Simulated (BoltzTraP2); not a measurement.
# CdTe: Seebeck coefficient across the gap

CdTe in the hexagonal space group P6₃mc, a = 4.524 Å and c = 7.428 Å. Bands from the unnamed code with LDA, interpolated and summed by BoltzTraP2 with a constant relaxation time.

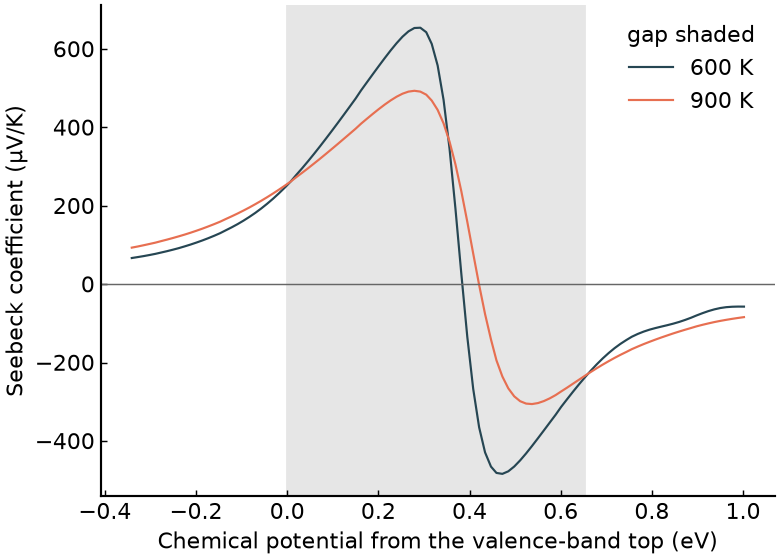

At 600 K S reaches 654 µV/K on the hole side of the gap and −484 µV/K on the electron side. It passes through zero at 0.38 eV, where the parts of holes and electrons cancel. The rule of Goldsmid and Sharp, E_g ≈ 2e|S|T at the largest |S|, gives 0.79 eV; the gap of these bands is 0.65 eV. The rule is rough where one side conducts better than the other, as here. LDA tends to make gaps too small, and the peaks with them. The bands have no spin–orbit coupling, which in a crystal with Te shifts and splits the band edges somewhat. CdTe usually takes another structure.

Values given without a source come from calculations.

Wall times in the study that this comes from, which may hold more runs than are used here (LDA, CdTe, 4 atoms), all on 2 threads of Intel Xeon Platinum 8488C (Sapphire Rapids), shared host:

| program | run | k-mesh | cutoff | dense mesh | wall time |
| --- | --- | --- | --- | --- | --- |
| unnamed code | cell relaxation | 9×9×4 | 420 eV | – | 26 s |
| unnamed code | SCF, dense-mesh levels and bands, from a saved state | 9×9×4 | 420 eV | 18×18×8 | 80 s |
| BoltzTraP2 | BoltzTraP2 interpolation and integration | – | – | 18×18×8 | 4.6 s |
